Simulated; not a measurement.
# Mo 4d states at the surface of Mo

A free-standing slab of Mo with (100) faces, 10 atomic layers thick. Calculated with the PBEsol functional (a plane-wave cutoff of 420 eV and 12 × 12 × 1 k-points). Curves are smoothed (Gaussian, σ = 0.15 eV).

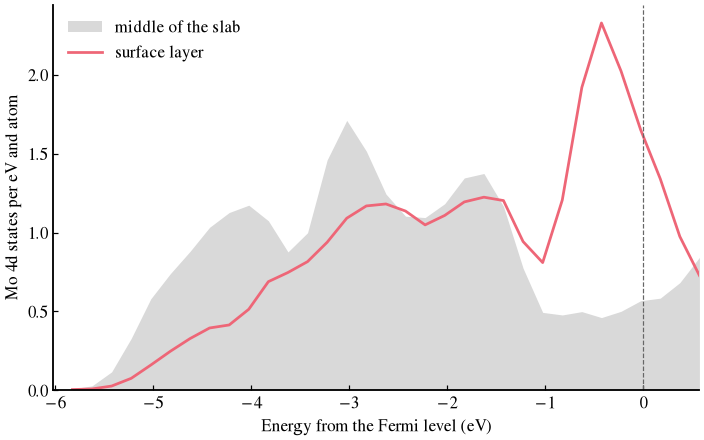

In the range drawn the filled Mo 4d states of a surface atom lie at −1.90 eV on average, those of an atom in the middle of the slab at −2.79 eV. At the Fermi level the surface atom has 1.6 Mo 4d states per eV, the inner one 0.57. The slab keeps the crystal's own surface cell. The real face rebuilds itself, which changes the states at the Fermi level.

So thin a slab has no true bulk in its middle.

Measured cost: 32 s on 4 threads of Arm Neoverse V1, shared host (SCF, states at listed k-points, fields at the nuclei and DOS, PBEsol, Mo, 10 atoms, k-mesh 12×12×1, cutoff 420 eV).
